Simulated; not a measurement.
# Na_Ca (+1) in a 54-atom cell of CaO (Fm-3m)

Wanted: the geometry of Na_Ca at charge +1 in CaO (Fm-3m), and the states that it brings. We take a cell of 54 host atoms with 1 Ca taken out and 1 Na put in.

Program: an electronic-structure code. Level of theory: plane-wave PAW DFT, r2SCAN; relaxation and single points of a defect supercell at fixed charge in a uniform background. Results are calculated unless marked as measured.

## 1. The starting structure

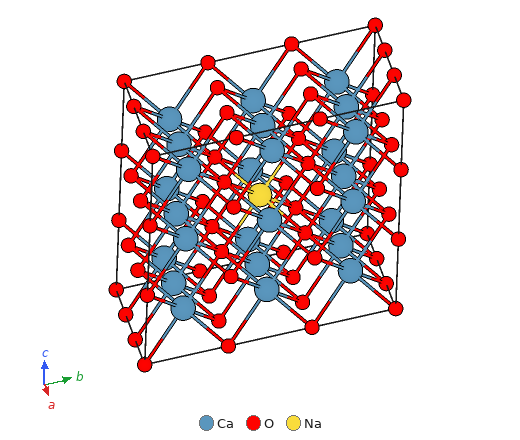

Start, viewed slightly off an axis; calcium blue, oxygen red, sodium yellow. Bonds to atoms that aren't drawn are left out. Some periodic images of atoms are drawn too.

The cell holds 54 atoms: 26 Ca, 27 O and 1 Na. Its edges and angles: a = 10.173 Å, b = 10.173 Å, c = 10.173 Å, α = 60.0°, β = 60.0°, γ = 60.0°. It derives from CaO (space group Fm-3m). Nearest the centre at fractional (0.667, 0.667, 0.333): Na51 at 0.00 Å, O28 at 2.40 Å, O44 at 2.40 Å, O32 at 2.40 Å, O34 at 2.40 Å, O46 at 2.40 Å, O50 at 2.40 Å, Ca21 at 3.39 Å. The cell carries charge +1.

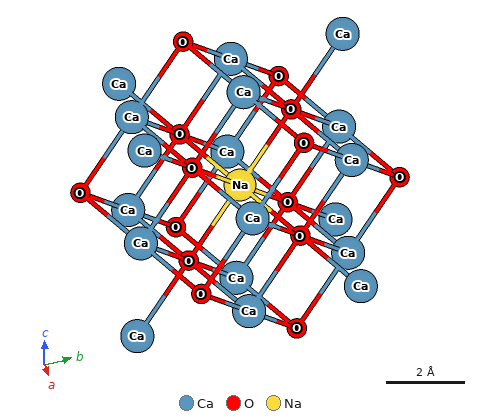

The atoms within 5 Å of the centre.

Known beforehand: the electronic dielectric constant, 3.85, and the static one, 16.67, computed on the host (DFPT, PBEsol, on the r2SCAN cell), and a cell off the functional's own equilibrium shifts the ionic part.

The cell's shortest repeat is 10.2 Å.

Spin is on, and the cell's moment is fixed at 2 μB.

## 2. Relaxing the atoms, r2SCAN

Each atom starts 0.05 Å or so off its site in a random direction: a symmetric start keeps its symmetry, and would miss off-centre moves and Jahn–Teller distortions. Forces are taken at one point at (¼, ¼, ¼). The cell holds 1 electron fewer than the neutral one, with a uniform background that keeps it neutral on the whole. The moment is locked at 2 μB to get this spin state; other moments, where tried, are runs of their own.

Input file qp1_M2.relax/input.yaml:

```yaml
crystal:
  lattice:
    - [0.0, 7.19307716, 7.19307716]
    - [7.19307716, 0.0, 7.19307716]
    - [7.19307716, 7.19307716, 0.0]
  atoms:
    - { symbol: Ca, position: [0.0, 0.0, 0.0] }
    - { symbol: O, position: [0.16666667, 0.16666667, 0.16666667] }
    - { symbol: Ca, position: [0.0, 0.0, 0.33333333] }
    - { symbol: O, position: [0.16666667, 0.16666667, 0.5] }
    - { symbol: Ca, position: [0.0, 0.0, 0.66666667] }
    - { symbol: O, position: [0.16666667, 0.16666667, 0.83333333] }
    - { symbol: Ca, position: [0.0, 0.33333333, 0.0] }
    - { symbol: O, position: [0.16666667, 0.5, 0.16666667] }
    - { symbol: Ca, position: [0.0, 0.33333333, 0.33333333] }
    - { symbol: O, position: [0.16666667, 0.5, 0.5] }
    - { symbol: Ca, position: [0.0, 0.33333333, 0.66666667] }
    - { symbol: O, position: [0.16666667, 0.5, 0.83333333] }
    - { symbol: Ca, position: [0.0, 0.66666667, 0.0] }
    - { symbol: O, position: [0.16666667, 0.83333333, 0.16666667] }
    - { symbol: Ca, position: [0.0, 0.66666667, 0.33333333] }
    - { symbol: O, position: [0.16666667, 0.83333333, 0.5] }
    - { symbol: Ca, position: [0.0, 0.66666667, 0.66666667] }
    - { symbol: O, position: [0.16666667, 0.83333333, 0.83333333] }
    - { symbol: Ca, position: [0.33333333, 0.0, 0.0] }
    - { symbol: O, position: [0.5, 0.16666667, 0.16666667] }
    - { symbol: Ca, position: [0.33333333, 0.0, 0.33333333] }
    - { symbol: O, position: [0.5, 0.16666667, 0.5] }
    - { symbol: Ca, position: [0.33333333, 0.0, 0.66666667] }
    - { symbol: O, position: [0.5, 0.16666667, 0.83333333] }
    - { symbol: Ca, position: [0.33333333, 0.33333333, 0.0] }
    - { symbol: O, position: [0.5, 0.5, 0.16666667] }
    - { symbol: Ca, position: [0.33333333, 0.33333333, 0.33333333] }
    - { symbol: O, position: [0.5, 0.5, 0.5] }
    - { symbol: Ca, position: [0.33333333, 0.33333333, 0.66666667] }
    - { symbol: O, position: [0.5, 0.5, 0.83333333] }
    - { symbol: Ca, position: [0.33333333, 0.66666667, 0.0] }
    - { symbol: O, position: [0.5, 0.83333333, 0.16666667] }
    - { symbol: Ca, position: [0.33333333, 0.66666667, 0.33333333] }
    - { symbol: O, position: [0.5, 0.83333333, 0.5] }
    - { symbol: Ca, position: [0.33333333, 0.66666667, 0.66666667] }
    - { symbol: O, position: [0.5, 0.83333333, 0.83333333] }
    - { symbol: Ca, position: [0.66666667, 0.0, 0.0] }
    - { symbol: O, position: [0.83333333, 0.16666667, 0.16666667] }
    - { symbol: Ca, position: [0.66666667, 0.0, 0.33333333] }
    - { symbol: O, position: [0.83333333, 0.16666667, 0.5] }
    - { symbol: Ca, position: [0.66666667, 0.0, 0.66666667] }
    - { symbol: O, position: [0.83333333, 0.16666667, 0.83333333] }
    - { symbol: Ca, position: [0.66666667, 0.33333333, 0.0] }
    - { symbol: O, position: [0.83333333, 0.5, 0.16666667] }
    - { symbol: Ca, position: [0.66666667, 0.33333333, 0.33333333] }
    - { symbol: O, position: [0.83333333, 0.5, 0.5] }
    - { symbol: Ca, position: [0.66666667, 0.33333333, 0.66666667] }
    - { symbol: O, position: [0.83333333, 0.5, 0.83333333] }
    - { symbol: Ca, position: [0.66666667, 0.66666667, 0.0] }
    - { symbol: O, position: [0.83333333, 0.83333333, 0.16666667] }
    - { symbol: Na, position: [0.66666667, 0.66666667, 0.33333333] }
    - { symbol: O, position: [0.83333333, 0.83333333, 0.5] }
    - { symbol: Ca, position: [0.66666667, 0.66666667, 0.66666667] }
    - { symbol: O, position: [0.83333333, 0.83333333, 0.83333333] }
  host:
    repeats: [3, 3, 3]
    atoms:
      - { symbol: Ca, position: [0.0, 0.0, 0.0] }
      - { symbol: O, position: [0.5, 0.5, 0.5] }
total_charge: 1
basis:
  ecutwfc: 500
  xc_grid: 2
hamiltonian:
  xc: r2scan
  pseudopotentials: { kind: paw, paw: { folder: soft_1 } }
kpoints:
  mp_grid: { grid: [1, 1, 1], shift: [0.25, 0.25, 0.25] }
magnetization:
  spin_polarized: true
  initial_magnetization: 2
  spin_locking: { lock_magnetization: hard }
scf:
  occupations: { method: fixed }
  max_iter: 80
output:
  forces: true
  charged_corrections:
    epsilon: 3.85
    static_epsilon: 16.67
    defect_position: [0.666667, 0.666667, 0.333333]
relax:
  f_tol: 0.02
  max_steps: 80
  random_displacement: { amplitude: 0.05, seed: 2961 }
checkpoint:
  write: "../qp1_M2.relax.run"
  compress: false
  write_wavefunctions: true
  write_every: 100000
```

Launch:

```sh
dft run input.yaml --threads 8 --pin off --max-ram 15073MiB --backend cpu --events-out ev --progress --plain --runs-dir out
```

Numbers of over 12 decimals in the logs are rounded to 6 here.

What it wrote:

```text
[... repeated set-up lines and file paths are left out, and long positions are rounded to six places ...]
Warning: This run holds its total moment fixed (magnetization.spin_locking.lock_magnetization: hard) and mixes its density by anderson or broyden (scf.mixing.algorithm, typed or taken by auto). [...]
Engine: dft, aarch64-unknown-linux-gnu
Pseudopotentials: kind: paw
Pseudopotential: Ca, paw, valence charge 10, recommended cutoff 500 eV (meta_gga), soft_1/Ca.paw
Pseudopotential: O, paw, valence charge 6, recommended cutoff 500 eV (meta_gga), soft_1/O.paw
Pseudopotential: Na, paw, valence charge 9, recommended cutoff 500 eV (meta_gga), soft_1/Na.paw
Functional definition: r2SCAN
  parameter k0 = 0.174
  parameter k1 = 0.065
  parameter a1 = 4.9479
  exchange = r2scan_x(k0 = k0, k1 = k1, a1 = a1)
  correlation = r2scan_c
Crystal: 54 atoms, lattice volume = 744.345 Å³
Basis set: ecut = 500 eV, 18883 PW (Γ), exchange–correlation on 150×150×150 points (8 copies of the dense FFT grid, shifted against one another)
Bands: 270, of which v1, the nominal top of the filled ones, is band 215 counted from 1 (214 counted from 0)
Symmetry: 1 space group operations
k-points: 1
Non-local potential: Ca, projectors of the file, l = 0: 3, l = 1: 2, l = 2: 2
Non-local potential: O, projectors of the file, l = 0: 2, l = 1: 2, l = 2: 1
Non-local potential: Na, projectors of the file, l = 0: 3, l = 1: 2, l = 2: 1
PAW form: soft (Blöchl's): semilocal exchange-correlation on the pseudo side does not see the compensation charge
PAW frozen core: Ca, regenerated for the run's functional (the file was generated under x = pbe(κ = 0.804, μ = 0.219515), c = pbe(β = 0.066725))
PAW frozen core: O, regenerated for the run's functional (the file was generated under x = pbe(κ = 0.804, μ = 0.219515), c = pbe(β = 0.066725))
PAW frozen core: Na, regenerated for the run's functional (the file was generated under x = pbe(κ = 0.804, μ = 0.219515), c = pbe(β = 0.066725))
PAW one-centre angular grid: Ca, 302 points (default); XC on 160 Gauss nodes
PAW one-centre angular grid: O, 302 points (default); XC on 160 Gauss nodes
PAW one-centre angular grid: Na, 302 points (default); XC on 317 of its mesh's 2451 points in the sphere
Initial density: superposition of atomic densities (chi_scale 0.1, normalization cell, long waves kept (reshape's long-wave potential 0.09 eV rms))
Starting moments: Σ|m| = 2 μB on 54 of 54 sites
Initial wavefunctions: pseudopotential atomic-orbital guess
Functional: x = r2scan, c = r2scan; τ floored in thin density (d = 2e-4 eV/Å³)
SCF iter   1: F=—  HF=-64314.577846 eV  |F-HF|=—  |Δ(HF+E_count)|=         —  Δρ=4.87e-2 (↑4.19e-2 ↓4.87e-2)  dr2=5.52e1  dr2_τ=3.45e-1  dr2_m=4.15e-1  M=2.000 μB ∫|m|=2.110 μB  β_m=1.20  ethr=3.10e-3  ⟨swp⟩=5.0  Hψ=1656  notcnv=0  defer=108
preconditioner: auto → Resta (q_TF=auto, 2.490 Å⁻¹)  ε∞=3.1  [insulator: Δε(μ)=0.153 eV  Ē_g=18.370 eV  n_scr=180 (ndim 8)  ℏωp=26.4 eV  f_vac=0.000  ε∞_Penn≈3.1]
spin=Collinear: Resta preconditioning applied to the charge; magnetization (m = ρ↑ − ρ↓) channel mixes plain (no charge-response kernel on spin).
SCF iter   2: F=—  HF=-64307.993388 eV  |F-HF|=—  |Δ(HF+E_count)|=    6.58e0  Δρ=2.11e-2 (↑2.00e-2 ↓2.11e-2)  dr2=1.25e1  dr2_τ=2.35e-1  dr2_m=1.43e-1  M=2.000 μB ∫|m|=2.287 μB  β_m=1.20  ethr=3.10e-3  ⟨swp⟩=6.5  Hψ=1282  notcnv=0  defer=105  κ⁻¹=1.0e0(r=1)
SCF iter   3: F=—  HF=-64307.406347 eV  |F-HF|=—  |Δ(HF+E_count)|=   5.87e-1  Δρ=1.30e-2 (↑1.26e-2 ↓1.30e-2)  dr2=5.25e0  dr2_τ=5.77e-2  dr2_m=3.31e-2  M=2.000 μB ∫|m|=2.335 μB  β_m=1.20  ethr=2.91e-3  ⟨swp⟩=3.0  Hψ=962  notcnv=0  defer=105  κ⁻¹=7.6e-2(r=2)
SCF iter   4: F=—  HF=-64308.255442 eV  |F-HF|=—  |Δ(HF+E_count)|=   8.49e-1  Δρ=1.20e-2 (↑7.22e-3 ↓1.20e-2)  dr2=2.94e0  dr2_τ=4.04e-2  dr2_m=1.49e-1  M=2.000 μB ∫|m|=2.431 μB  β_m=1.20  ethr=1.22e-3  ⟨swp⟩=3.0  Hψ=873  notcnv=0  defer=105  κ⁻¹=3.5e-2(r=3)
SCF iter   5: F=—  HF=-64308.341553 eV  |F-HF|=—  |Δ(HF+E_count)|=   8.61e-2  Δρ=7.18e-3 (↑5.73e-3 ↓7.18e-3)  dr2=1.05e0  dr2_τ=2.17e-2  dr2_m=5.67e-2  M=2.000 μB ∫|m|=2.382 μB  β_m=1.20  ethr=6.84e-4  ⟨swp⟩=2.0  Hψ=553  notcnv=0  defer=105  κ⁻¹=3.0e-2(r=4)
SCF iter   6: F=—  HF=-64308.630970 eV  |F-HF|=—  |Δ(HF+E_count)|=   2.89e-1  Δρ=3.35e-3 (↑2.89e-3 ↓3.35e-3)  dr2=1.88e-1  dr2_τ=4.39e-3  dr2_m=4.39e-3  M=2.000 μB ∫|m|=2.408 μB  β_m=1.20  ethr=2.44e-4  ⟨swp⟩=3.0  Hψ=1009  notcnv=0  defer=105  κ⁻¹=2.4e-3(r=5)
SCF iter   7: F=—  HF=-64308.672165 eV  |F-HF|=—  |Δ(HF+E_count)|=   4.12e-2  Δρ=3.97e-3 (↑1.79e-3 ↓3.97e-3)  dr2=2.15e-1  dr2_τ=4.31e-3  dr2_m=2.10e-2  M=2.000 μB ∫|m|=2.415 μB  β_m=1.20  ethr=4.38e-5  ⟨swp⟩=3.0  Hψ=571  notcnv=0  defer=106  κ⁻¹=1.5e-3(r=6)
SCF iter   8: F=—  HF=-64308.675638 eV  |F-HF|=—  |Δ(HF+E_count)|=   3.47e-3  Δρ=1.57e-3 (↑1.06e-3 ↓1.57e-3)  dr2=3.57e-2  dr2_τ=7.94e-4  dr2_m=2.27e-3  M=2.000 μB ∫|m|=2.411 μB  β_m=1.20  ethr=4.38e-5  ⟨swp⟩=2.0  Hψ=566  notcnv=0  defer=106  κ⁻¹=6.3e-4(r=7)
SCF iter   9: F=—  HF=-64308.681008 eV  |F-HF|=—  |Δ(HF+E_count)|=   5.37e-3  Δρ=1.25e-3 (↑4.01e-4 ↓1.25e-3)  dr2=2.09e-2  dr2_τ=4.24e-4  dr2_m=2.39e-3  M=2.000 μB ∫|m|=2.414 μB  β_m=1.20  ethr=8.30e-6  ⟨swp⟩=2.0  Hψ=497  notcnv=0  defer=106  κ⁻¹=3.1e-4(r=8)
SCF iter  10: F=—  HF=-64308.681756 eV  |F-HF|=—  |Δ(HF+E_count)|=   7.49e-4  Δρ=2.59e-4 (↑1.90e-4 ↓2.59e-4)  dr2=8.39e-4  dr2_τ=3.40e-5  dr2_m=5.14e-5  M=2.000 μB ∫|m|=2.415 μB  β_m=1.20  ethr=4.85e-6  ⟨swp⟩=2.0  Hψ=546  notcnv=0  defer=106  κ⁻¹=1.4e-4(r=8)
SCF iter  11: F=—  HF=-64308.683520 eV  |F-HF|=—  |Δ(HF+E_count)|=   1.76e-3  Δρ=1.79e-4 (↑1.40e-4 ↓1.79e-4)  dr2=3.30e-4  dr2_τ=1.93e-5  dr2_m=2.62e-5  M=2.000 μB ∫|m|=2.414 μB  β_m=1.20  ethr=1.95e-7  ⟨swp⟩=2.0  Hψ=669  notcnv=0  defer=105  κ⁻¹=9.9e-5(r=8)
SCF iter  12: F=—  HF=-64308.683694 eV  |F-HF|=—  |Δ(HF+E_count)|=   1.73e-4  Δρ=1.21e-4 (↑1.07e-4 ↓1.21e-4)  dr2=1.56e-4  dr2_τ=9.03e-6  dr2_m=5.21e-6  M=2.000 μB ∫|m|=2.413 μB  β_m=1.20  ethr=7.68e-8  ⟨swp⟩=2.0  Hψ=534  notcnv=0  defer=105  κ⁻¹=9.6e-6(r=8)
SCF iter  13: F=—  HF=-64308.683852 eV  |F-HF|=—  |Δ(HF+E_count)|=   1.59e-4  Δρ=1.21e-4 (↑5.22e-5 ↓1.21e-4)  dr2=1.73e-4  dr2_τ=4.66e-6  dr2_m=2.00e-5  M=2.000 μB ∫|m|=2.413 μB  β_m=1.20  ethr=3.62e-8  ⟨swp⟩=2.0  Hψ=870  notcnv=0  defer=106  κ⁻¹=4.4e-5(r=8)
SCF iter  14: F=—  HF=-64308.683880 eV  |F-HF|=—  |Δ(HF+E_count)|=   2.73e-5  Δρ=4.30e-5 (↑2.38e-5 ↓4.30e-5)  dr2=2.41e-5  dr2_τ=6.19e-7  dr2_m=2.00e-6  M=2.000 μB ∫|m|=2.412 μB  β_m=1.20  ethr=3.62e-8  ⟨swp⟩=1.5  Hψ=442  notcnv=0  defer=106  κ⁻¹=1.1e-5(r=8)
[...]
SCF iter   3: F=—  HF=-64309.576064 eV  |F-HF|=—  |Δ(HF+E_count)|=   6.06e-5  Δρ=1.29e-4 (↑1.26e-4 ↓1.29e-4)  dr2=3.51e-4  dr2_τ=7.72e-6  dr2_m=5.61e-7  M=2.000 μB ∫|m|=2.440 μB  β_m=1.20  ethr=1.80e-7  ⟨swp⟩=1.0  Hψ=441  notcnv=0  defer=105  κ⁻¹=1.7e-2(r=2)
SCF iter   4: F=—  HF=-64309.576089 eV  |F-HF|=—  |Δ(HF+E_count)|=   2.50e-5  Δρ=8.14e-5 (↑5.49e-5 ↓8.14e-5)  dr2=1.14e-4  dr2_τ=2.92e-6  dr2_m=5.58e-6  M=2.000 μB ∫|m|=2.440 μB  β_m=1.20  ethr=8.17e-8  ⟨swp⟩=2.5  Hψ=762  notcnv=0  defer=99  κ⁻¹=7.6e-3(r=3)
SCF iter   5: F=—  HF=-64309.576054 eV  |F-HF|=—  |Δ(HF+E_count)|=   3.52e-5  Δρ=3.72e-5 (↑3.65e-5 ↓3.72e-5)  dr2=3.20e-5  dr2_τ=7.01e-7  dr2_m=1.95e-7  M=2.000 μB ∫|m|=2.440 μB  β_m=1.20  ethr=2.64e-8  ⟨swp⟩=1.5  Hψ=443  notcnv=0  defer=99  κ⁻¹=2.8e-3(r=4)
SCF iter   6: F=—  HF=-64309.577494 eV  |F-HF|=—  |Δ(HF+E_count)|=   1.44e-3  Δρ=1.70e-5 (↑1.55e-5 ↓1.70e-5)  dr2=6.68e-6  dr2_τ=1.39e-7  dr2_m=8.01e-8  M=2.000 μB ∫|m|=2.440 μB  β_m=1.20  ethr=7.44e-9  ⟨swp⟩=2.0  Hψ=811  notcnv=0  defer=99  κ⁻¹=1.8e-4(r=5)
SCF iter   7: F=—  HF=-64309.577495 eV  |F-HF|=—  |Δ(HF+E_count)|=   1.07e-6  Δρ=7.87e-6 (↑6.74e-6 ↓7.87e-6)  dr2=1.16e-6  dr2_τ=3.38e-8  dr2_m=2.17e-8  M=2.000 μB ∫|m|=2.440 μB  β_m=1.20  ethr=1.55e-9  ⟨swp⟩=2.5  Hψ=879  notcnv=0  defer=99  κ⁻¹=7.7e-5(r=6)
SCF iter   8: F=—  HF=-64309.577496 eV  |F-HF|=—  |Δ(HF+E_count)|=   3.66e-7  Δρ=3.54e-6 (↑3.17e-6 ↓3.54e-6)  dr2=1.62e-7  dr2_τ=6.62e-9  dr2_m=4.88e-9  M=2.000 μB ∫|m|=2.440 μB  β_m=1.20  ethr=2.70e-10  ⟨swp⟩=2.0  Hψ=809  notcnv=0  defer=99  κ⁻¹=2.3e-5(r=7)
SCF iter   9: F=-64309.577496 eV  HF=-64309.577496 eV  |F-HF|=2.95e-8  |Δ(HF+E_count)|=   7.15e-8  Δρ=2.25e-6 (↑2.25e-6 ↓2.25e-6)  dr2=5.72e-8  dr2_τ=2.62e-9  dr2_m=5.33e-10  M=2.000 μB ∫|m|=2.440 μB  ethr=2.33e-11  ⟨swp⟩=3.0  Hψ=1354  notcnv=0
SCF 4 converged in 9 iterations: F = -64309.577496 eV  dr2 = 5.72e-8
relax step   4: F+E_penalty+E_count = -64309.57749588 eV  Δ(F+E_penalty+E_count) = -2.031e-3 eV  max|allowed force component| = 3.832e-3 eV/Å  Δτ_max = 0.0070 Å  (9 SCF iters, accepted)
NSCF: frozen V_eff on 1 k-points
the band table was solved once a step of the walk had ended and its energy, with any forces and stress, was formed, with the checks that follow a solve (2458 applications of the Hamiltonian). They found nothing against the state; [...]
iter 1 solved again at ethr=1.33e-11 eV; its pass at ethr=3.10e-3 eV (dr2=5.71e-8 eV) is discarded
SCF iter   1: F=—  HF=-64309.577496 eV  |F-HF|=—  |Δ(HF+E_count)|=         —  Δρ=2.25e-6 (↑2.25e-6 ↓2.25e-6)  dr2=5.72e-8  dr2_τ=2.62e-9  dr2_m=5.33e-10  M=2.000 μB ∫|m|=2.440 μB  β_m=1.20  ethr=1.33e-11  ⟨swp⟩=1.0  Hψ=1502  notcnv=0
SCF iter   2: F=-64309.577496 eV  HF=-64309.577496 eV  |F-HF|=2.17e-8  |Δ(HF+E_count)|=   1.59e-8  Δρ=1.61e-6 (↑1.60e-6 ↓1.61e-6)  dr2=2.97e-8  dr2_τ=1.36e-9  dr2_m=1.14e-10  M=2.000 μB ∫|m|=2.440 μB  ethr=1.33e-11  ⟨swp⟩=2.0  Hψ=978  notcnv=0
SCF 5 converged in 2 iterations: F = -64309.577496 eV  dr2 = 2.97e-8
NSCF: frozen V_eff on 1 k-points
the band table was solved once a step of the walk had ended and its energy, with any forces and stress, was formed, with the checks that follow a solve (1735 applications of the Hamiltonian). They found nothing against the state; [...]
SCF converged after 2 iterations
Stability not checked: this state was not tested for a lower state beside it, because the mixer in use, unlike msr1, does not test its closes by its own steps (another_mixer; see scf.mixing.algorithm and scf.lower_state_search)
Magnetization: 2.0000 μB (216.0000 up, 214.0000 down)
Absolute magnetization: 2.4414 μB (∫|ρ↑−ρ↓|, with the PAW one-centre terms)
Spin contamination: 0.0049 ħ² per cell (⟨S²⟩ above its minimum at these occupations)
Per-site moments (μB) at R_I (Å): [(-0.00284129, 0.955947), (0.076251, 0.989104), (-0.00242167, 0.988882), [... 51 left out ...]
Free energy (F): -64309.577496 eV
Harris-Foulkes:  -64309.577496 eV  (|F-HF|=2.17e-8)
Internal energy: -64309.577496 eV  (E = F + TS)
E sigma→0 (E₀):  -64309.577496 eV
Fermi energy:    6.978348 (↑ 6.977071, ↓ 6.978348) eV
--- Per-component energies (eV) ---
  E_band       = -3193.873105
  E_kinetic    = 11358.689011
  E_local      = -24781.481183  (includes V_loc(G=0)·N_el)
  E_nonlocal   = 4004.749193
  E_hartree    = 8219.004936
  E_xc         = -5298.908912
  E_vxc        = -7550.260609  (∫ρ·V_xc dr)
  E_paw        = -27390.085423  (= ΣΔE_a)
  E_vpaw       = -3130.091530  (= ΣTr[D̂ρ^β])
  E_aug_tail   = 0.007280  (compensation charges beyond the density's cutoff)
  E_vtau       = 466.504778  (kinetic-family band-sum trace: ∫τ·v_τ [+ j·A + Jᵃ·Aᵃ] dr)
  E_ewald      = -30414.926417
  E_core_change = -6.625982  (= ΣΔE_core)
  E_smearing   = -0.000000  (= −TS)
  E_closure    = 0.000000  (closes the sum)
  E_deformation_potential = 19.044072  (in the stress; not in F)
  Σ components = -64309.577496   (vs F -64309.577496, Δ=0.00e0)
--- Forces (eV/Å), atoms counted from 1 ---
  atom   1  Ca    -0.00006909    -0.00085225     0.00114755
  atom   2  O      0.00032427     0.00161146     0.00153197
  [... 25 atoms left out ...]
  atom  28  O      0.00267874    -0.00285573     0.00214872
  [... 3 atoms left out ...]
  atom  32  O      0.00274207     0.00111196    -0.00264806
  atom  33  Ca    -0.00140745     0.00034487    -0.00011584
  atom  34  O     -0.00191067    -0.00280292    -0.00218290
  atom  35  Ca    -0.00064188     0.00096380    -0.00016498
  [... 8 atoms left out ...]
  atom  44  O      0.00029644     0.00380968     0.00281891
  atom  45  Ca     0.00044196     0.00138542     0.00132013
  atom  46  O     -0.00251619    -0.00113573     0.00369209
  [... 3 atoms left out ...]
  atom  50  O     -0.00281340     0.00379829     0.00073619
  atom  51  Na    -0.00036170    -0.00008033    -0.00003531
  [... 3 atoms left out ...]
  max |Σ_I F_I| component: 3.44e-2 eV/Å
--- Charged-cell corrections in eV (Makov–Payne, q = +1.000 e, ε = 16.670) ---
  F (periodic)     = -64309.577496  (uncorrected; the corrections below are reported, never added to it)
  E_corr1          = +0.137647  (monopole, q²α_M/2εL)
  F Makov-Payne    = -64309.439849  (F + E_corr1; no measured alignment; for a localised charge, not one spread in a band: unchecked)
  no potential alignment in this run, which stands beside a crystal: run the host's input off dft write-host-input, and read the two finished runs by dft place-levels (neither reads a slab, a wire or a sheet, whose cell leaves a vacuum)
--- Band table (eV) ---
  k-point 0 ↑: bands = ["-44.0000", "-31.7728", "-31.7418", "-31.7170", [... 262 left out ...] "15.6836", "15.7250", "15.7252", "15.7322"]
  k-point 0 ↓: bands = ["-44.0008", "-31.7767", "-31.7455", "-31.7207", [... 262 left out ...] "15.7053", "15.7342", "15.7378", "15.7381"]
--- Relaxed structure (4 steps of the walk, 4 accepted, 0 SCFs on fresh bases) ---
  F+E_penalty+E_count = -64309.57749588 eV   max|allowed force component| = 3.832e-3 eV/Å
  atoms:
    - { symbol: Ca, position: [0.000353, 0.000275, -0.000134] }
    - { symbol: O, position: [0.166961, 0.166911, 0.166645] }
    [... 25 atoms left out ...]
    - { symbol: O, position: [0.494622, 0.494439, 0.505509] }
    [... 3 atoms left out ...]
    - { symbol: O, position: [0.494638, 0.839066, 0.160870] }
    - { symbol: Ca, position: [0.336371, 0.666863, 0.333274] }
    - { symbol: O, position: [0.494780, 0.839204, 0.505630] }
    - { symbol: Ca, position: [0.336462, 0.666861, 0.663779] }
    [... 8 atoms left out ...]
    - { symbol: O, position: [0.839074, 0.494549, 0.160904] }
    - { symbol: Ca, position: [0.666940, 0.336261, 0.333269] }
    - { symbol: O, position: [0.839227, 0.494660, 0.505671] }
    [... 3 atoms left out ...]
    - { symbol: O, position: [0.839221, 0.839230, 0.161084] }
    - { symbol: Na, position: [0.666907, 0.666845, 0.333291] }
    [... 3 atoms left out ...]
```

Elapsed: 2.9 min, on 8 threads of Arm Neoverse N1, shared host; peak memory 3.3 GiB; 22 min of CPU time.

(Part 1 of 2 ends here.)

[Logs are printed without paths, hosts, clocks, repeated set-up lines and the standing remarks that a program may print on its own settings, such as how far it seeks lower states.]

[Hosts, paths, dates, database ids (printed as entryN), source tags and the programs' standing remarks are cut or masked in the printed files.]

[A defect's name tells the site on which it was built; relaxed atoms can leave that site.]

[For some hosts the program warned that the k-mesh of the response run may be too coarse for force constants and the static dielectric constant; such warnings are not shown here.]
